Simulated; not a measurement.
# Charge state 0 of Br_N in AlN (F-43m), part 2 of 2

One charge state (0) of a substitutional impurity in AlN (F-43m), run in a cell of 54 host atoms with 1 N taken out and 1 Br put in.

Plane-wave PAW DFT, r2SCAN; relaxation and single points of a defect supercell.

So far: Starting point; Relaxing the atoms, r2SCAN.

### Step 3. Single point

Level of this step: plane-wave PAW DFT, r2SCAN; single point of a neutral defect supercell on the structure relaxed with r2SCAN; PAW set soft_1.

Defect states can disperse in a cell of this size, so the energy is taken again at a 2×2×2 shifted mesh, on the relaxed structure. This run also reports how far each state near the gap is spread.

The sampling is now a 2×2×2 shifted mesh.

Input file q0.point/input.yaml:

```yaml
crystal:
  checkpoint: "../q0.relax.run"
  host: checkpoint
basis:
  ecutwfc: 500
  xc_grid: 2
hamiltonian:
  xc: r2scan
  pseudopotentials: { kind: paw, paw: { folder: soft_1 } }
kpoints:
  mp_grid: { grid: [2, 2, 2], shift: [0.5, 0.5, 0.5] }
scf:
  occupations: { method: fermi_dirac, width: 0.01 }
  max_iter: 60
output:
  forces: true
  eigenvalues: true
  charged_corrections:
    epsilon: 4.64
    static_epsilon: 8.51
    defect_position: [0.416667, 0.416667, 0.416667]
  eigenstates: { localisation: true }
  populations: true
  band_densities: [{ bands: [v1, v1] }, { bands: [c1, c1] }]
  write_density: true
  write_potential: true
  volumetric_format: npy
  elf: true
checkpoint:
  read: "../q0.relax.run"
  write: "../q0.point.run"
  compress: false
  write_wavefunctions: false
  write_every: 100000
```

The run is started by

```console
dft run input.yaml --threads 4 --pin off --max-ram 7536MiB --backend cpu --events-out ev --progress --plain --runs-dir out
```

Numbers of over 12 decimals in the logs are rounded to 6 here.

The program printed:

```text
[...]
crystal.checkpoint: the structure is that of <dir>, a `relax` run, at its step 13: its result, under r2scan at a charge of 0 e; 54 atoms read, 0 with a starting moment; crystal.structure_sha256 for this input is
[...]
Crystal: 54 atoms, lattice volume = 563.102 Å³
Basis set: ecut = 500 eV, 14331 PW (Γ), exchange–correlation on 144×144×144 points (8 copies of the dense FFT grid, shifted against one another)
Bands: 163, of which v1, the nominal top of the filled ones, is band 109 counted from 1 (108 counted from 0)
Symmetry: 1 space group operations
[...]
k-points: 4 of 8 (time reversal used)
[...]
SCF iter   7: F=-27467.473811 eV  HF=-27467.473811 eV  |F-HF|=1.09e-8  |Δ(HF+E_count)|=   2.19e-8  Δρ=3.73e-6  dr2=6.35e-8  dr2_τ=4.58e-9  ethr=4.59e-11  ⟨swp⟩=17.8  Hψ=5749  notcnv=0
SCF 1 converged in 7 iterations: F = -27467.473811 eV  dr2 = 6.35e-8
[...]
SCF converged after 7 iterations
Free energy (F): -27467.473811 eV
[...]
Internal energy: -27467.473811 eV  (E = F + TS)
E sigma→0 (E₀):  -27467.473811 eV
Fermi energy:    10.877658 eV
[...]
--- Forces (eV/Å), atoms counted from 1 ---
  atom   1  Al    -0.01112972     0.02769756    -0.01028296
  atom   2  N     -0.13230600     0.15498353    -0.13219841
  [... 13 atoms left out ...]
  atom  16  N     -0.06812723    -0.08578577     0.14775601
  [... 9 atoms left out ...]
  atom  26  N     -0.04312584    -0.05007720     0.02161571
  atom  27  Al     0.01935575     0.05983967     0.02312545
  atom  28  Br     0.02335075    -0.03550874     0.02435744
  atom  29  Al     0.10035096     0.05447382     0.00646755
  [... 2 atoms left out ...]
  atom  32  N      0.14564750    -0.08639615    -0.06791148
  atom  33  Al    -0.27446726     0.30649794    -0.27505626
  atom  34  N      0.04121112    -0.22879187     0.04288812
  [... 9 atoms left out ...]
  atom  44  N      0.02460360    -0.09251861     0.00249107
  atom  45  Al     0.00439705     0.05620525     0.09699322
  [... 9 atoms left out ...]
  max |Σ_I F_I| component: 1.29e-2 eV/Å
--- Band table (eV) ---
[...]
[... further k-points left out ...]
--- Löwdin populations: 54 sites ---
  site symbol       q [e]
     0     Al      1.8883
     1      N      6.0489
  [... 13 atoms left out ...]
    15      N      6.0722
  [... 9 atoms left out ...]
    25      N      6.0611
    26     Al      1.9650
    27     Br      6.7298
    28     Al      1.9656
  [... 2 atoms left out ...]
    31      N      6.0722
    32     Al      2.2063
    33      N      6.0716
  [... 9 atoms left out ...]
    43      N      6.0612
    44     Al      1.9656
  [... 9 atoms left out ...]
  spilling = 0.008809 (of n_electrons = 218.000000)
--- Band densities, each state counted as filled ---
  window                                       electrons  max residual (eV)  cut levels
  bands: [v1, v1]                               2.000000             1.2e-9           0
  bands: [c1, c1]                               2.000000             6.5e-5           0
```

The job ended after 47 s (4 threads of Arm Neoverse V1, shared host; peak memory 2.5 GiB; 3 min of CPU time).

In the SCF lines HF is the Harris–Foulkes energy and dr2 the Hartree energy of the density residual, in eV; the loop may stop once dr2 is under the threshold and the program's other checks hold. Hψ counts applications of the Hamiltonian.

Under r2SCAN at a 2×2×2 shifted mesh the largest force component on this structure is 0.31 eV/Å, so it isn't at rest in these settings.

From eigenstates.tsv, first k-point; energies on the run's zero. The participation number counts the atoms that a state is spread over, of 54; bands count from 0.

```csv
spin,band,energy (eV),occupation,participation,largest share on,share
both,103,6.688,2.00,18.8,N2,0.16
both,104,6.776,2.00,29.5,N34,0.07
both,105,6.782,2.00,27.1,N16,0.06
both,106,6.966,2.00,19.1,N16,0.10
both,107,7.021,2.00,16.2,N24,0.13
both,108,10.268,2.00,11.9,Al33,0.19
both,109,11.739,0.00,35.2,Al27,0.07
both,110,11.927,0.00,39.4,Al29,0.06
both,111,12.110,0.00,40.9,Al27,0.07
both,112,12.476,0.00,46.5,Al47,0.04
both,113,12.711,0.00,44.0,Al27,0.05
```

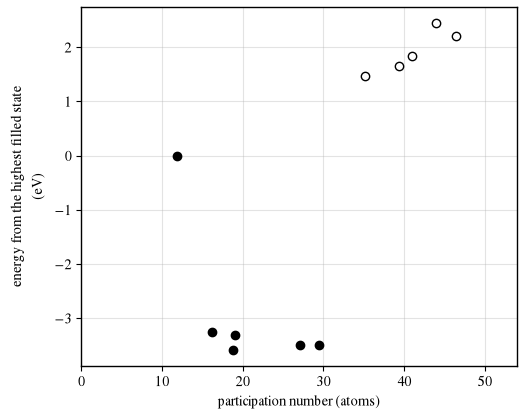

States next to the filling edge at the first k-point: energy against spread. Filled marks are occupied, open marks empty.

Under r2SCAN at the first k-point of a 2×2×2 shifted mesh, the highest filled state is spread over 12 of 54 atoms, and the lowest empty one, 1.47 eV above it, is spread over 35 of 54 atoms.

Valence electrons by atom (Löwdin), nearest atoms first, with the excess over far atoms of the same element, which can also hold differences between inequivalent host sites (the log counts sites from 0):

```csv
atom,distance from the centre (Å),electrons,excess
Br28,0.04,6.730,-
Al45,2.31,1.966,0.041
Al29,2.31,1.966,0.041
Al27,2.33,1.965,0.040
Al33,2.48,2.206,0.282
N34,3.09,6.072,0.022
N32,3.09,6.072,0.022
N16,3.09,6.072,0.022
```

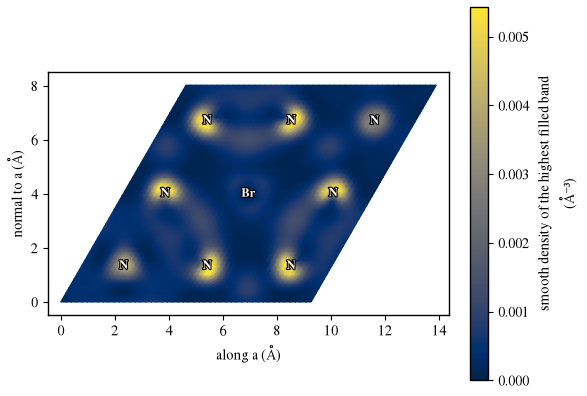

Smooth density of the highest filled band in the ac plane at fractional y = 0.417, through the centre, with atoms of N and Br within 0.45 Å of it.

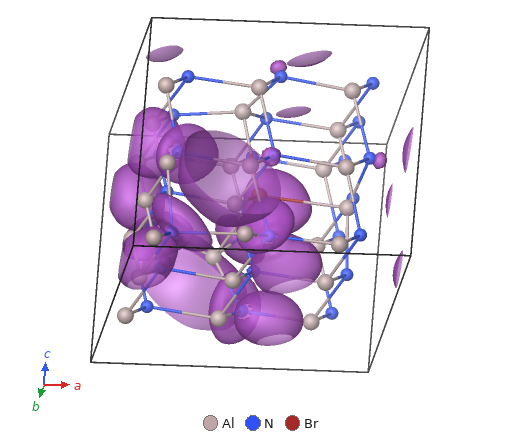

Surface of smooth density of the highest filled band = 0.0085 Å⁻³, which holds about 70 % of the integral of its size.

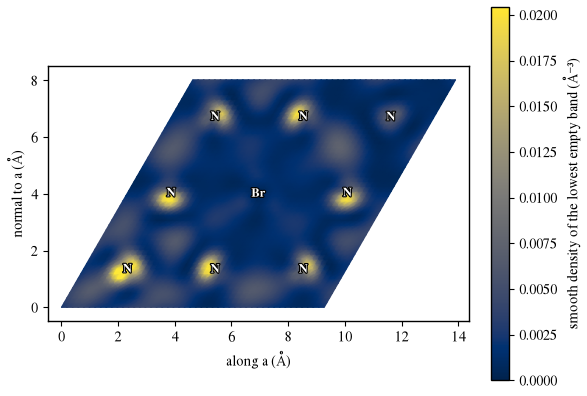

Smooth density of the lowest empty band in the ac plane at fractional y = 0.417, through the centre, with atoms of N and Br within 0.45 Å of it.

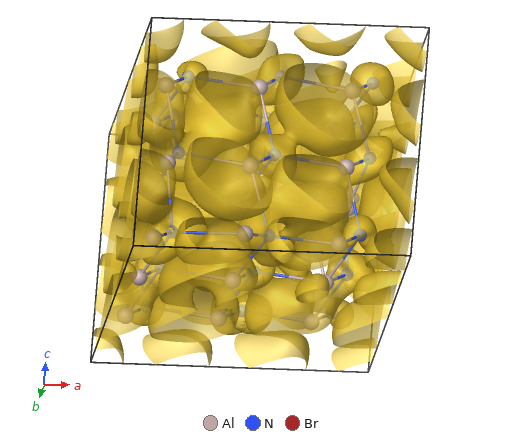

Surface of smooth density of the lowest empty band = 0.0035 Å⁻³, which holds about 70 % of the integral of its size.

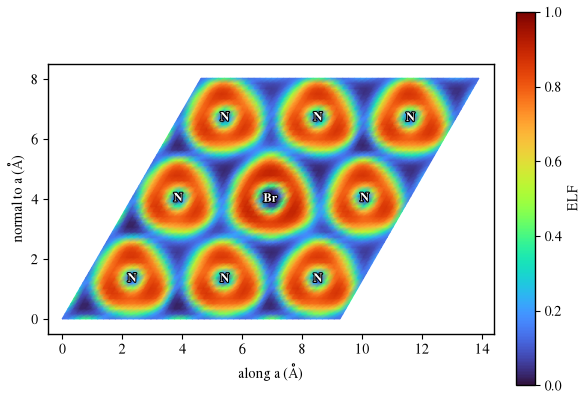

ELF in the ac plane at fractional y = 0.417, through the centre, with atoms of N and Br within 0.45 Å of it. It is the smooth field of the valence electrons, not physical close to the nuclei.

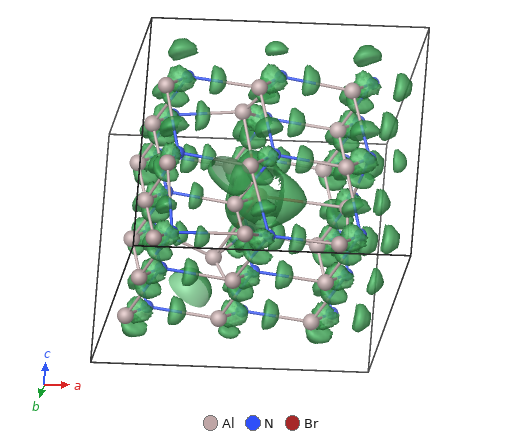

Surface of ELF = 0.85.

From the caveats of place-levels on the r2SCAN run of this state at a 2×2×2 shifted mesh, each cut to its opening words:

- charge 0: the far atoms show a dipole or second moment of the defect's charge, for which the correction takes or leaves out 0.348 eV: further moments aren't read, and [...]

### Step 4. Summary of results

```
charge                                                                 : 0
total moment                                                           : none, the run has no spin polarisation
energy gained in the first finished relaxation of this state as set up : 11.77 eV, from the randomly displaced start
largest displacement from the ideal sites                              : 0.60 Å
neighbours of Br28                                                     : Al 2.33, Al 2.33, Al 2.33, Al 2.45, N 3.06, N 3.06, N 3.06, N 3.10, N 3.10, N 3.11, N 3.11, N 3.12, N 3.12 Å
move of Br28 off its site                                              : 0.04 Å
highest filled state at the first k-point                              : spread over 12 of 54 atoms
lowest empty state at the first k-point                                : 1.47 eV above it, spread over 35 of 54 atoms
```

In words: At charge 0 the cell relaxes by 11.77 eV from its start (a figure that depends in part on that start) in its first finished relaxation; after the last one (r2SCAN) atoms stand up to 0.60 Å from the ideal sites; at the first k-point the highest filled state is spread over 12 of 54 atoms and the lowest empty one lies 1.47 eV above it. place-levels (r2SCAN) holds charge 0 at 0 μB, and puts (+1/0) at 3.77 eV and (0/−1) at 4.13 eV above the valence top, with a gap of 3.92 eV. The energy fell by 11.771 eV from the randomly displaced start; against the sites as typed, Al33 ends farthest off, by 0.60 Å, once the mean shift is taken out. Limits: r2SCAN makes the gap too small and tends to spread out bound carriers; force components of up to 0.31 eV/Å remain in a run at the final settings.

[Logs are printed without paths, hosts, clocks, repeated set-up lines and the standing remarks that a program may print on its own settings, such as how far it seeks lower states.]

[Hosts, paths, dates, database ids (printed as entryN), source tags and the programs' standing remarks are cut or masked in the printed files.]

[A defect's name tells the site on which it was built; relaxed atoms can leave that site.]

[For some hosts the program warned that the k-mesh of the response run may be too coarse for force constants and the static dielectric constant; such warnings are not shown here.]
